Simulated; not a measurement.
# ZrVF₆: which moments are parallel?

ZrVF₆, cubic, space group Fm3̄m (No. 225). Collinear spins, LDA+U. Red arrows stand for moments up, blue ones for moments down; the arrows' direction in space is only a way to draw them. Other atoms are drawn small. Thin lines mark a cell that repeats in the calculation.

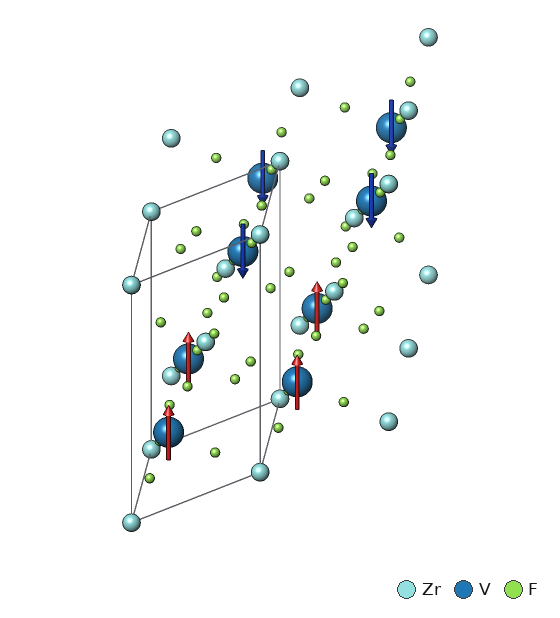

The V atoms carry 2.21 μB each, as the program attributes them to the atoms. Counted once each, as many moments point up as down, so the order is antiferromagnetic; the picture shows some atoms more than once. Seen from any one V atom, of the 12 V at 5.74 Å, 6 are parallel and 6 antiparallel. Whether this order is the lowest in energy takes runs of other orders to tell.

Measured cost: 17 s on 4 threads of Arm Neoverse V1, shared host (SCF, LDA+U, spin-polarised, ZrVF6, 16 atoms, k-mesh 6×6×3, cutoff 420 eV).
